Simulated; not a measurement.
# The complex V_F-Pt_Mg in MgF2 (P4_2/mnm) at charge −1

How does the lattice of MgF2 (P4_2/mnm) respond to V_F-Pt_Mg at charge −1, and which states lie at the filling edge? The model is a cell of 72 host atoms with 1 site emptied and Pt put on another atom's site.

Program: an electronic-structure code. Level of theory: plane-wave PAW DFT, PBEsol; relaxation and single points of a defect supercell at fixed charge in a uniform background. Results are calculated unless marked as measured.

### 1. Starting point

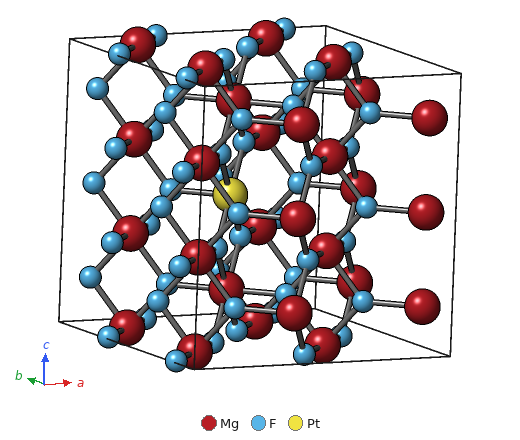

The cell as given, slightly off an axis (magnesium red, fluorine blue, platinum yellow). Some periodic images of atoms are drawn too.

The cell holds 71 atoms: 23 Mg, 47 F and 1 Pt. Its edges and angles: a = 9.279 Å, b = 9.279 Å, c = 9.191 Å, α = 90.0°, β = 90.0°, γ = 90.0°. It derives from MgF2 (space group P4_2/mnm). Nearest the centre at fractional (0.326, 0.674, 0.500): Pt25 at 1.00 Å, F28 at 2.24 Å, F32 at 2.24 Å, F27 at 2.24 Å, F34 at 2.24 Å, Mg61 at 2.75 Å, Mg67 at 2.75 Å, F29 at 2.99 Å. The cell carries charge −1.

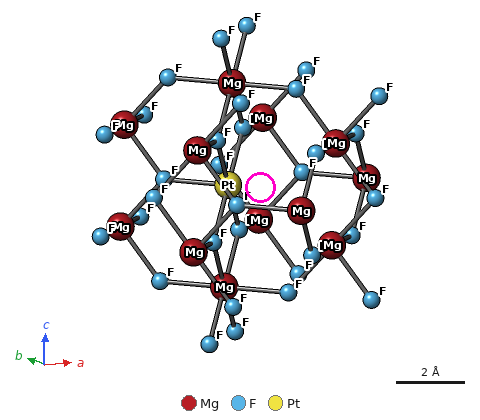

The atoms within 5 Å of the centre. A ring marks the centre wherever it is empty.

As a file:

```xyz
71
Lattice="9.2787 0.0000 0.0000 0.0000 9.2787 0.0000 0.0000 0.0000 9.1909" Properties=species:S:1:pos:R:3 pbc="T T T"
Mg    2.3197    2.3197    1.5318
Mg    0.0000    0.0000    0.0000
F     3.2315    3.2315    0.0000
F     3.7276    0.9118    1.5318
F     1.4079    1.4079    0.0000
F     0.9118    3.7276    1.5318
Mg    2.3197    2.3197    4.5955
Mg    0.0000    0.0000    3.0636
F     3.2315    3.2315    3.0636
F     3.7276    0.9118    4.5955
F     1.4079    1.4079    3.0636
F     0.9118    3.7276    4.5955
Mg    2.3197    2.3197    7.6591
Mg    0.0000    0.0000    6.1273
F     3.2315    3.2315    6.1273
F     3.7276    0.9118    7.6591
F     1.4079    1.4079    6.1273
F     0.9118    3.7276    7.6591
Mg    2.3197    6.9591    1.5318
Mg    0.0000    4.6394    0.0000
F     3.2315    7.8709    0.0000
F     3.7276    5.5512    1.5318
F     1.4079    6.0472    0.0000
F     0.9118    8.3669    1.5318
Pt    2.3197    6.9591    4.5955
Mg    0.0000    4.6394    3.0636
F     3.2315    7.8709    3.0636
F     1.4079    6.0472    3.0636
F     0.9118    8.3669    4.5955
Mg    2.3197    6.9591    7.6591
Mg    0.0000    4.6394    6.1273
F     3.2315    7.8709    6.1273
F     3.7276    5.5512    7.6591
F     1.4079    6.0472    6.1273
F     0.9118    8.3669    7.6591
Mg    6.9591    2.3197    1.5318
Mg    4.6394    0.0000    0.0000
F     7.8709    3.2315    0.0000
F     8.3669    0.9118    1.5318
F     6.0472    1.4079    0.0000
F     5.5512    3.7276    1.5318
Mg    6.9591    2.3197    4.5955
Mg    4.6394    0.0000    3.0636
F     7.8709    3.2315    3.0636
F     8.3669    0.9118    4.5955
F     6.0472    1.4079    3.0636
F     5.5512    3.7276    4.5955
Mg    6.9591    2.3197    7.6591
Mg    4.6394    0.0000    6.1273
F     7.8709    3.2315    6.1273
F     8.3669    0.9118    7.6591
F     6.0472    1.4079    6.1273
F     5.5512    3.7276    7.6591
Mg    6.9591    6.9591    1.5318
Mg    4.6394    4.6394    0.0000
F     7.8709    7.8709    0.0000
F     8.3669    5.5512    1.5318
F     6.0472    6.0472    0.0000
F     5.5512    8.3669    1.5318
Mg    6.9591    6.9591    4.5955
Mg    4.6394    4.6394    3.0636
F     7.8709    7.8709    3.0636
F     8.3669    5.5512    4.5955
F     6.0472    6.0472    3.0636
F     5.5512    8.3669    4.5955
Mg    6.9591    6.9591    7.6591
Mg    4.6394    4.6394    6.1273
F     7.8709    7.8709    6.1273
F     8.3669    5.5512    7.6591
F     6.0472    6.0472    6.1273
F     5.5512    8.3669    7.6591
```

Screening for the image-charge correction: ε∞ = (2.03, 2.03, 2.06), ε0 = (5.73, 5.73, 4.84), from a response run on this crystal (DFPT, PBEsol) at that run's own cell.

The cell's shortest repeat is 9.2 Å.

### 2. Relaxation, PBEsol

Random displacements of about 0.05 Å break the site symmetry at the start, so that the relaxation can reach a distorted minimum if there is one. Forces are taken at one point at (¼, ¼, ¼). The cell holds 1 electron more than the neutral one, with a uniform background that keeps it neutral on the whole.

A first try with fixed occupations did not converge (80 cycles in all, 70 s). This run has a Fermi–Dirac width of 0.01 eV.

File qm1.relax_smeared/input.yaml:

```yaml
crystal:
  lattice:
    - [4.63936861, 0.0, 0.0]
    - [0.0, 4.63936861, 0.0]
    - [0.0, 0.0, 3.06364118]
  atoms:
    - { symbol: Mg, position: [0.5, 0.5, 0.5] }
    - { symbol: Mg, position: [0.0, 0.0, 0.0] }
    - { symbol: F, position: [0.69653738, 0.69653738, 0.0] }
    - { symbol: F, position: [0.80346262, 0.19653738, 0.5] }
    - { symbol: F, position: [0.30346262, 0.30346262, 0.0] }
    - { symbol: F, position: [0.19653738, 0.80346262, 0.5] }
  supercell: [2, 2, 3]
  defects: [{ vacancy: 27 }, { substitution: { at: 24, symbol: Pt } }]
total_charge: -1
basis:
  ecutwfc: 420
  xc_grid: 2
hamiltonian:
  xc: pbesol
  pseudopotentials: { kind: paw, paw: { folder: soft_1 }, xc_functional: pbe }
kpoints:
  mp_grid: { grid: [1, 1, 1], shift: [0.25, 0.25, 0.25] }
scf:
  occupations: { method: fermi_dirac, width: 0.01 }
  max_iter: 80
output:
  forces: true
  charged_corrections:
    epsilon: [2.03, 2.03, 2.06]
    static_epsilon: [5.73, 5.73, 4.84]
    defect_position: [0.325866, 0.674134, 0.5]
relax:
  f_tol: 0.02
  max_steps: 80
  random_displacement: { amplitude: 0.05, seed: 8473 }
checkpoint:
  write: "../qm1.relax_smeared.run"
  compress: false
  write_wavefunctions: true
  write_every: 100000
```

Command:

```bash
$ dft run input.yaml --threads 4 --pin off --max-ram 15073MiB --backend cpu --events-out ev --progress --plain --runs-dir out
```

Numbers of over 12 decimals in the logs are rounded to 6 here.

Log:

```text
[... repeated set-up lines and file paths are left out, and long positions are rounded to six places ...]
Engine: dft, aarch64-unknown-linux-gnu
Pseudopotentials: kind: paw
Pseudopotential: Mg, paw, valence charge 10, recommended cutoff 420 eV (normal), soft_1/Mg.paw
Pseudopotential: F, paw, valence charge 7, recommended cutoff 420 eV (normal), soft_1/F.paw
Pseudopotential: Pt, paw, valence charge 18, recommended cutoff 420 eV (normal), soft_1/Pt.paw
Functional definition: PBEsol
  exchange = pbesol_x
  correlation = pbesol_c
Crystal: 71 atoms, lattice volume = 791.292 Å³
Basis set: ecut = 420 eV, 15483 PW (Γ), exchange–correlation on 128×128×128 points (8 copies of the dense FFT grid, shifted against one another)
Bands: 360, of which v1, the nominal top of the filled ones, is band 289 counted from 1 (288 counted from 0)
Symmetry: 1 space group operations
k-points: 1
Non-local potential: Mg, projectors of the file, l = 0: 3, l = 1: 2, l = 2: 1
Non-local potential: F, projectors of the file, l = 0: 2, l = 1: 2, l = 2: 1
Non-local potential: Pt, projectors of the file, l = 0: 3, l = 1: 2, l = 2: 2, l = 3: 1
PAW form: soft (Blöchl's): semilocal exchange-correlation on the pseudo side does not see the compensation charge
PAW frozen core: Mg, regenerated for the run's functional, and the local potential with it (the file was generated under x = pbe(κ = 0.804, μ = 0.219515), c = pbe(β = 0.066725))
PAW frozen core: F, regenerated for the run's functional, and the local potential with it (the file was generated under x = pbe(κ = 0.804, μ = 0.219515), c = pbe(β = 0.066725))
PAW frozen core: Pt, regenerated for the run's functional, and the local potential with it (the file was generated under x = pbe(κ = 0.804, μ = 0.219515), c = pbe(β = 0.066725))
PAW one-centre angular grid: Mg, 110 points (default); XC on 64 Gauss nodes
PAW one-centre angular grid: F, 110 points (default); XC on 64 Gauss nodes
PAW one-centre angular grid: Pt, 590 points (default); XC on 64 Gauss nodes
Initial density: superposition of atomic densities (chi_scale 0.1, normalization cell, long waves kept (reshape's long-wave potential 0.46 eV rms))
Initial wavefunctions: pseudopotential atomic-orbital guess
Functional: x = pbesol(κ = 0.804, μ = 0.123457), c = pbesol(β = 0.046)
SCF iter   1: F=—  HF=-94114.038738 eV  |F-HF|=—  |Δ(HF+E_count)|=         —  Δρ=1.25e-1  dr2=1.04e2  ethr=3.10e-3  ⟨swp⟩=6.0  Hψ=1381  notcnv=0  defer=20
preconditioner: auto → Resta (q_TF=auto, 2.589 Å⁻¹)  ε∞=3.1  [insulator: Δε(μ)=1.378 eV  Ē_g=17.916 eV  σ=0.010 eV  W_gap=1.00  n_scr=250 (ndim 8)  ℏωp=25.9 eV  f_vac=0.007  D(μ)=0.00/eV (n_scr^D=0)  ε∞_Penn≈3.1]
SCF iter   2: F=—  HF=-94086.515713 eV  |F-HF|=—  |Δ(HF+E_count)|=    2.75e1  Δρ=5.03e-2  dr2=2.09e1  ethr=3.10e-3  ⟨swp⟩=3.0  Hψ=716  notcnv=0  defer=67
SCF iter   3: F=—  HF=-94082.609036 eV  |F-HF|=—  |Δ(HF+E_count)|=    3.91e0  Δρ=3.06e-2  dr2=6.35e0  ethr=3.10e-3  ⟨swp⟩=3.0  Hψ=691  notcnv=0  defer=63
SCF iter   4: F=—  HF=-94081.515440 eV  |F-HF|=—  |Δ(HF+E_count)|=    1.09e0  Δρ=2.07e-2  dr2=4.35e0  ethr=1.10e-3  ⟨swp⟩=3.0  Hψ=708  notcnv=0  defer=67
SCF iter   5: F=—  HF=-94081.236589 eV  |F-HF|=—  |Δ(HF+E_count)|=   2.79e-1  Δρ=1.32e-2  dr2=9.12e-1  ethr=7.53e-4  ⟨swp⟩=2.0  Hψ=422  notcnv=0  defer=63
SCF iter   6: F=—  HF=-94081.134816 eV  |F-HF|=—  |Δ(HF+E_count)|=   1.02e-1  Δρ=1.71e-2  dr2=1.19e0  ethr=1.58e-4  ⟨swp⟩=3.0  Hψ=595  notcnv=0  defer=63
SCF iter   7: F=—  HF=-94081.097374 eV  |F-HF|=—  |Δ(HF+E_count)|=   3.74e-2  Δρ=7.27e-3  dr2=3.69e-1  ethr=1.58e-4  ⟨swp⟩=2.0  Hψ=306  notcnv=0  defer=63
SCF iter   8: F=—  HF=-94081.109217 eV  |F-HF|=—  |Δ(HF+E_count)|=   1.18e-2  Δρ=1.22e-2  dr2=1.42e0  ethr=6.38e-5  ⟨swp⟩=2.0  Hψ=302  notcnv=0  defer=63  recentre
SCF iter   9: F=—  HF=-94081.088689 eV  |F-HF|=—  |Δ(HF+E_count)|=   2.05e-2  Δρ=6.67e-3  dr2=3.42e-1  ethr=6.38e-5  ⟨swp⟩=2.0  Hψ=415  notcnv=0  defer=63
SCF iter  10: F=—  HF=-94081.090629 eV  |F-HF|=—  |Δ(HF+E_count)|=   1.94e-3  Δρ=7.59e-3  dr2=5.41e-1  ethr=5.91e-5  ⟨swp⟩=1.0  Hψ=297  notcnv=0  defer=63
SCF iter  11: F=—  HF=-94081.085002 eV  |F-HF|=—  |Δ(HF+E_count)|=   5.63e-3  Δρ=1.34e-3  dr2=1.72e-2  ethr=5.91e-5  ⟨swp⟩=1.0  Hψ=297  notcnv=0  defer=63
SCF iter  12: F=—  HF=-94081.084881 eV  |F-HF|=—  |Δ(HF+E_count)|=   1.22e-4  Δρ=4.49e-4  dr2=1.75e-3  ethr=2.97e-6  ⟨swp⟩=1.0  Hψ=297  notcnv=0  defer=63
SCF iter  13: F=—  HF=-94081.086814 eV  |F-HF|=—  |Δ(HF+E_count)|=   1.93e-3  Δρ=2.47e-4  dr2=3.36e-4  ethr=3.03e-7  ⟨swp⟩=1.0  Hψ=297  notcnv=0  defer=63
SCF iter  14: F=—  HF=-94081.086818 eV  |F-HF|=—  |Δ(HF+E_count)|=   4.02e-6  Δρ=2.71e-4  dr2=4.95e-4  ethr=5.81e-8  ⟨swp⟩=2.0  Hψ=298  notcnv=0  defer=63
SCF iter  15: F=—  HF=-94081.086811 eV  |F-HF|=—  |Δ(HF+E_count)|=   7.65e-6  Δρ=1.24e-4  dr2=1.33e-4  ethr=5.81e-8  ⟨swp⟩=1.0  Hψ=297  notcnv=0  defer=63
SCF iter  16: F=-94081.086807 eV  HF=-94081.086809 eV  |F-HF|=1.77e-6  |Δ(HF+E_count)|=   1.55e-6  Δρ=1.61e-5  dr2=2.00e-6  ethr=1.73e-9  ⟨swp⟩=2.0  Hψ=926  notcnv=0
SCF 1 converged in 16 iterations: F = -94081.086807 eV  dr2 = 2.00e-6
  greatest PAW one-centre occupation: 1.000 electrons in one spin orbital (limit 2), on the Mg atom at site 18 (counted from 0), in its partial waves of l = 0
relax step   1: F+E_penalty+E_count = -94081.08680729 eV  Δ(F+E_penalty+E_count) = +0.000e0 eV  max|allowed force component| = 4.829e0 eV/Å  Δτ_max = 0.0000 Å  (16 SCF iters, dr2 threshold 1.00e-5 eV, accepted)
[... the SCF cycles and remarks between the steps are left out from here to the last step ...]
relax step   2: F+E_penalty+E_count = -94083.65307834 eV  Δ(F+E_penalty+E_count) = -2.566e0 eV  max|allowed force component| = 2.666e0 eV/Å  Δτ_max = 0.1992 Å  (13 SCF iters, dr2 threshold 1.00e-4 eV, accepted)
relax step   3: F+E_penalty+E_count = -94085.23326456 eV  Δ(F+E_penalty+E_count) = -1.580e0 eV  max|allowed force component| = 1.622e0 eV/Å  Δτ_max = 0.1949 Å  (9 SCF iters, dr2 threshold 1.00e-4 eV, accepted)
relax step   4: F+E_penalty+E_count = -94085.96402621 eV  Δ(F+E_penalty+E_count) = -7.308e-1 eV  max|allowed force component| = 8.022e-1 eV/Å  Δτ_max = 0.2000 Å  (7 SCF iters, dr2 threshold 1.00e-4 eV, accepted)
relax step   5: F+E_penalty+E_count = -94086.38826385 eV  Δ(F+E_penalty+E_count) = -4.242e-1 eV  max|allowed force component| = 3.660e-1 eV/Å  Δτ_max = 0.1947 Å  (6 SCF iters, dr2 threshold 1.00e-4 eV, accepted)
relax step   6: F+E_penalty+E_count = -94086.51004536 eV  Δ(F+E_penalty+E_count) = -1.218e-1 eV  max|allowed force component| = 1.361e-1 eV/Å  Δτ_max = 0.2000 Å  (6 SCF iters, dr2 threshold 2.79e-5 eV, accepted)
relax step   7: F+E_penalty+E_count = -94086.53206733 eV  Δ(F+E_penalty+E_count) = -2.202e-2 eV  max|allowed force component| = 8.256e-2 eV/Å  Δτ_max = 0.0289 Å  (6 SCF iters, dr2 threshold 2.56e-6 eV, accepted)
relax step   8: F+E_penalty+E_count = -94086.53606605 eV  Δ(F+E_penalty+E_count) = -3.999e-3 eV  max|allowed force component| = 5.612e-2 eV/Å  Δτ_max = 0.0452 Å  (6 SCF iters, dr2 threshold 9.43e-7 eV, accepted)
relax step   9: F+E_penalty+E_count = -94086.53762043 eV  Δ(F+E_penalty+E_count) = -1.554e-3 eV  max|allowed force component| = 1.429e-2 eV/Å  Δτ_max = 0.0121 Å  (6 SCF iters, dr2 threshold 1.16e-6 eV, accepted)
iter 1 solved again at ethr=2.81e-11 eV; its pass at ethr=3.10e-3 eV (dr2=1.63e-7 eV) is discarded
SCF iter   1: F=—  HF=-94086.537686 eV  |F-HF|=—  |Δ(HF+E_count)|=         —  Δρ=4.65e-6  dr2=1.61e-7  ethr=2.81e-11  ⟨swp⟩=1.0  Hψ=999  notcnv=0  defer=67
SCF iter   2: F=-94086.537620 eV  HF=-94086.537620 eV  |F-HF|=3.41e-9  |Δ(HF+E_count)|=   6.51e-5  Δρ=2.60e-6  dr2=5.44e-8  ethr=1.73e-11  ⟨swp⟩=3.0  Hψ=1235  notcnv=0
SCF 10 converged in 2 iterations: F = -94086.537620 eV  dr2 = 5.44e-8
relax step  10: F+E_penalty+E_count = -94086.53762048 eV  Δ(F+E_penalty+E_count) = -4.351e-8 eV  max|allowed force component| = 1.430e-2 eV/Å  Δτ_max = 0.0000 Å  (2 SCF iters, accepted)
NSCF: frozen V_eff on 1 k-points
the band table was solved once a step of the walk had ended and its energy, with any forces and stress, was formed, with the checks that follow a solve (1345 applications of the Hamiltonian). They found nothing against the state; [...]
SCF converged after 2 iterations
Free energy (F): -94086.537620 eV
Harris-Foulkes:  -94086.537620 eV  (|F-HF|=3.41e-9)
Internal energy: -94086.537620 eV  (E = F + TS)
E sigma→0 (E₀):  -94086.537620 eV
Fermi energy:    7.405927 eV
--- Per-component energies (eV) ---
  E_band       = -9821.976090
  E_kinetic    = 11588.365037
  E_local      = -66384.751643  (includes V_loc(G=0)·N_el)
  E_nonlocal   = 8817.595394
  E_hartree    = 23291.214980
  E_xc         = -4441.176639
  E_vxc        = -5708.957321  (∫ρ·V_xc dr)
  E_paw        = -25333.186890  (= ΣΔE_a)
  E_vpaw       = -4716.682763  (= ΣTr[D̂ρ^β])
  E_aug_tail   = 0.030836  (compensation charges beyond the density's cutoff)
  E_ewald      = -41628.264366
  E_core_change = 3.635670  (= ΣΔE_core)
  E_smearing   = -0.000000  (= −TS)
  E_closure    = -0.000000  (closes the sum)
  E_deformation_potential = -12.963184  (in the stress; not in F)
  Σ components = -94086.537620   (vs F -94086.537620, Δ=0.00e0)
--- Forces (eV/Å), atoms counted from 1 ---
  atom   1  Mg    -0.00016875     0.00340533     0.00015347
  atom   2  Mg     0.00056307    -0.00260204     0.00071821
  [... 16 atoms left out ...]
  atom  19  Mg    -0.00202395    -0.00419974    -0.00224552
  [... 5 atoms left out ...]
  atom  25  Pt    -0.00057432    -0.01159624    -0.01429679
  [... 1 atom left out ...]
  atom  27  F     -0.00356375     0.00061528     0.00611867
  atom  28  F      0.00189387     0.00193620     0.00114412
  atom  29  F      0.00239150    -0.00140720    -0.00078608
  [... 2 atoms left out ...]
  atom  32  F     -0.00037611     0.00322472     0.00763202
  atom  33  F      0.00122816    -0.00048260    -0.00026736
  atom  34  F     -0.00604218    -0.00092919    -0.00651339
  [... 26 atoms left out ...]
  atom  61  Mg     0.00156401    -0.00022035    -0.00564463
  [... 5 atoms left out ...]
  atom  67  Mg     0.00168691    -0.00044363     0.00514402
  [... 4 atoms left out ...]
  max |Σ_I F_I| component: 7.03e-5 eV/Å
--- Charged-cell corrections in eV (Makov–Payne, q = -1.000 e, ε = [5.730, 5.730, 4.840]) ---
  F (periodic)     = -94086.537620  (uncorrected; the corrections below are reported, never added to it)
  E_corr1          = +0.406973  (monopole, q²α_M/2ε̄L, of the cell on which ε is isotropic)
  F Makov-Payne    = -94086.130648  (F + E_corr1; no measured alignment; for a localised charge, not one spread in a band: unchecked)
  no potential alignment in this run, which stands beside a crystal: run the host's input off dft write-host-input, and read the two finished runs by dft place-levels (neither reads a slab, a wire or a sheet, whose cell leaves a vacuum)
--- Band table (eV) ---
  k-point 0: bands = ["-90.0143", "-68.3585", "-68.3575", "-68.2515", [... 352 left out ...] "17.8770", "17.9076", "17.9759", "17.9893"]
--- Relaxed structure (10 steps of the walk, 10 accepted, 0 SCFs on fresh bases) ---
  F+E_penalty+E_count = -94086.53762048 eV   max|allowed force component| = 1.430e-2 eV/Å
  atoms:
    - { symbol: Mg, position: [0.252382, 0.252300, 0.166862] }
    - { symbol: Mg, position: [-0.000735, 0.000661, 7.628323273221864e-5] }
    [... 16 atoms left out ...]
    - { symbol: Mg, position: [0.252917, 0.753052, 0.166851] }
    [... 5 atoms left out ...]
    - { symbol: Pt, position: [0.314090, 0.685915, 0.500201] }
    [... 1 atom left out ...]
    - { symbol: F, position: [0.343037, 0.884381, 0.292560] }
    - { symbol: F, position: [0.185679, 0.617436, 0.331895] }
    - { symbol: F, position: [0.092510, 0.907640, 0.500103] }
    [... 2 atoms left out ...]
    - { symbol: F, position: [0.382765, 0.814179, 0.668332] }
    - { symbol: F, position: [0.397450, 0.593843, 0.842119] }
    - { symbol: F, position: [0.115218, 0.657265, 0.707548] }
    [... 26 atoms left out ...]
    - { symbol: Mg, position: [0.491812, 0.514220, 0.335282] }
    [... 5 atoms left out ...]
    - { symbol: Mg, position: [0.485688, 0.508054, 0.664888] }
    [... 4 atoms left out ...]
```

Elapsed: 2.3 min, on 4 threads of Arm Neoverse V2, shared host; peak memory 1.8 GiB.

Step by step:

```
step  energy less that of the first step (eV)  largest force component (eV/Å)
   1                                   0.0000                          4.8289
   2                                  -2.5663                          2.6665
   3                                  -4.1465                          1.6219
   4                                  -4.8772                          0.8022
   5                                  -5.3015                          0.3660
   6                                  -5.4232                          0.1361
   7                                  -5.4453                          0.0826
   8                                  -5.4493                          0.0561
   9                                  -5.4508                          0.0143
  10                                  -5.4508                          0.0143
```

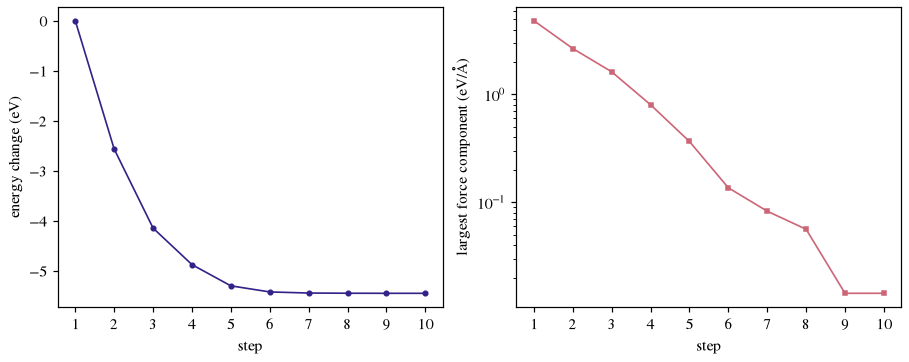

Energy and largest force along the relaxation.

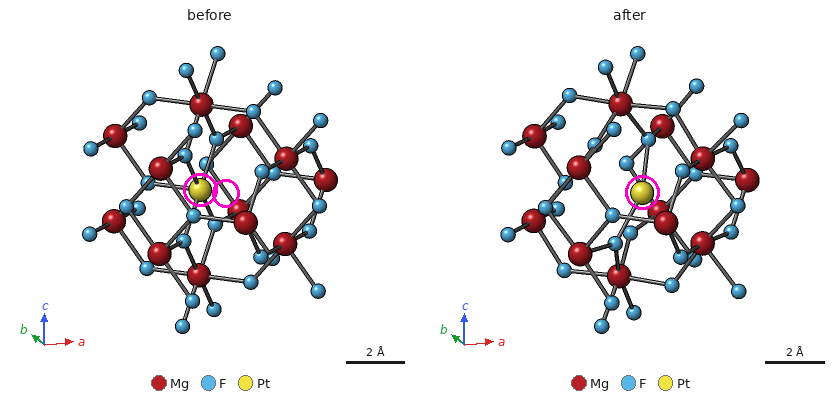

Before and after: the atoms that start within 5 Å of the centre. Pt25, which moves most, is ringed if it is among them. A ring with no atom in it marks the empty centre.

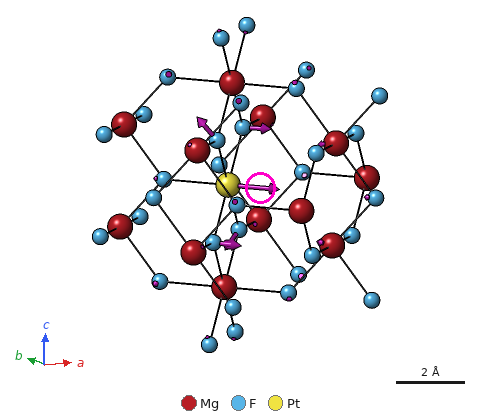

Displacements in the relaxation from the typed sites near the centre, exaggerated, the mean shift taken out; the longest in the cell stands for 0.84 Å. A ring marks the centre wherever it is empty.

The atoms that moved most (Å, from the sites as typed, ahead of the random displacement, the mean shift of all atoms taken out):

```
atom      dx      dy      dz  length
Pt25   0.592  -0.591   0.001   0.836
 F34  -0.342   0.055   0.375   0.511
 F27  -0.052   0.339  -0.375   0.508
 F32   0.317  -0.313   0.015   0.445
 F28   0.312  -0.314  -0.014   0.443
 F69  -0.166  -0.112   0.069   0.212
  F4   0.110   0.164  -0.069   0.209
Mg61  -0.079   0.136   0.017   0.158
```

The largest force component ends at 0.0143 eV/Å, within the tolerance of 0.02 eV/Å. The energy fell by 5.45 eV, counted from the randomly displaced start.

Neighbours of the ideal centre at the end:

```
atom  distance (Å)
Pt25         0.155
 F28         2.087
 F32         2.088
Mg61         2.620
Mg67         2.621
 F27         2.732
 F34         2.736
 F29         3.063
```

(Part 1 of 2 ends here.)

[Logs are printed without paths, hosts, clocks, repeated set-up lines and the standing remarks that a program may print on its own settings, such as how far it seeks lower states.]

[Hosts, paths, dates, database ids (printed as entryN), source tags and the programs' standing remarks are cut or masked in the printed files.]

[A defect's name tells the site on which it was built; relaxed atoms can leave that site.]

[For some hosts the program warned that the k-mesh of the response run may be too coarse for force constants and the static dielectric constant; such warnings are not shown here.]
